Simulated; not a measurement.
# BN: the cost of one run

Program: an electronic-structure code. Level of theory: DFT LDA, scalar-relativistic, plane waves, PAW. These are calculated values, not measurements.

3 further runs of the same task are left out: 3 set aside as unsound or not needed.

## (1) The system as given

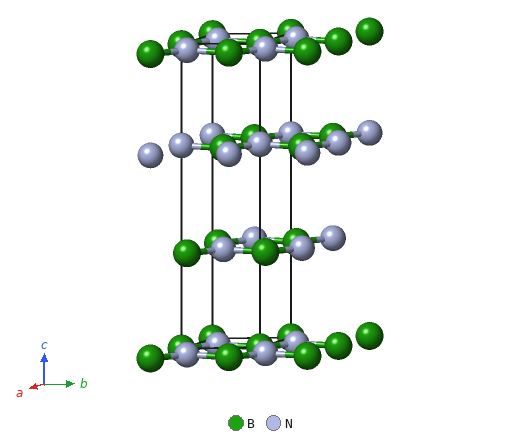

Start, viewed slightly off an axis; boron green, nitrogen light blue. 2×2×1 cells are drawn. Atoms on the faces are drawn again on the opposite ones. The cell drawn here is the conventional one.

Coordinates:

```cif
data_structure
_symmetry_space_group_name_H-M 'P 1'
_symmetry_Int_Tables_number 1
_cell_length_a 3.5298
_cell_length_b 3.5298
_cell_length_c 3.5298
_cell_angle_alpha 41.283
_cell_angle_beta 41.283
_cell_angle_gamma 41.283
_cell_volume 17.29
loop_
_atom_site_label
_atom_site_type_symbol
_atom_site_fract_x
_atom_site_fract_y
_atom_site_fract_z
_atom_site_occupancy
B1 B 0.99974 0.99974 0.99974 1
N1 N 0.33269 0.33269 0.33269 1
```

It goes back to an entry of the Materials Project, which need not be the stable form.

It is the result of an earlier relaxation at this level (volume 8.65 Å³/atom; gap on the mesh: 4.04 eV).

## (2) The cell under 16 GPa

At a set pressure the run lowers the enthalpy E + PV, so the energy alone may rise along the way.

File input.yaml:

```yaml
crystal:
  lattice:
    - [1.2442985528, 0.7183961044, 3.2240992216]
    - [-1.2442985528, 0.7183961044, 3.2240992216]
    - [0.0, -1.4367922088, 3.2240992216]
  atoms:
    - { symbol: B, position: [0.9997405136, 0.9997405136, 0.9997405136] }
    - { symbol: "N", position: [0.3326924864, 0.3326924864, 0.3326924864] }
basis:
  ecutwfc: 420
kpoints:
  mp_grid: { grid: [12, 12, 12] }
hamiltonian:
  xc: lda
scf:
  occupations: { method: fixed }
output:
  forces: true
  stress: true
  eigenvalues: true
relax:
  adjacent_minimum: "off"
  f_tol: 0.001
  max_steps: 60
  cell: { stress_tol: 0.02, p_target: 16.0 }
```

Command:

```bash
$ dft run input.yaml --threads 1 --pin off --max-ram 3072MiB --backend cpu --events-out ev --progress --plain --runs-dir out
```

**Question.** How long does this run take on 1 thread of AMD EPYC 7R43 (Zen 3), shared host, and how much memory does it need?

About 43 s, with a peak of 0.35 GiB.
